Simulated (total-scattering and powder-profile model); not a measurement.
# Pair distribution function of EuNi₂As₂

EuNi₂As₂ (space group I4/mmm, No. 139), a = 4.087 Å and c = 10.127 Å (computed by DFT). The reduced pair distribution function G(r) below was computed from this structure for neutrons, with data up to Q = 35 Å⁻¹.

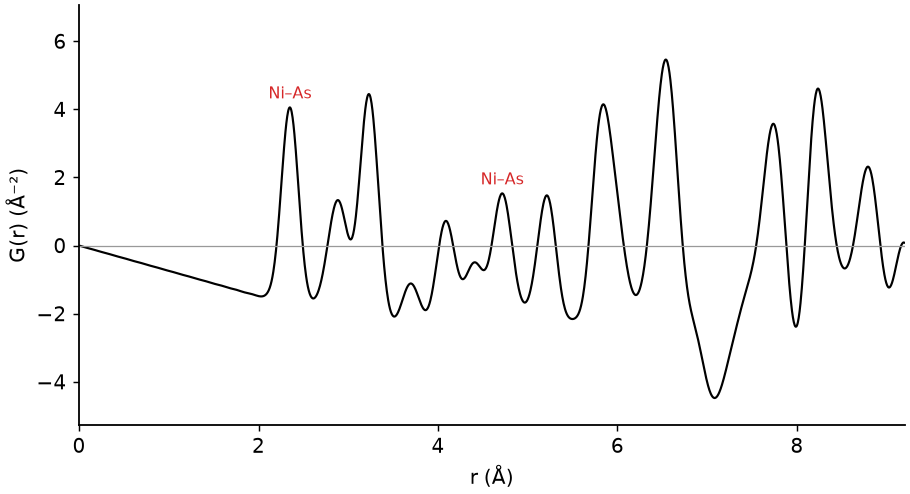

Ni–As pairs make the first peak, at 2.35 Å. In the structure Ni has four As neighbours at 2.35 Å. Next come As–As pairs at 2.74 Å. Below the first distance there are no pairs, so G(r) falls along −4πρ₀r, here with ρ₀ = 0.059 atoms/Å³.

| pair | distance (Å) | neighbours per first atom |
| --- | --- | --- |
| Ni–As | 2.35 | 4 |
| As–As | 2.74 | 1 |
| Ni–Ni | 2.89 | 4 |
| Eu–As | 3.20 | 8 |
| Eu–Ni | 3.25 | 8 |
| Eu–As | 3.69 | 2 |
| As–As | 3.71 | 4 |
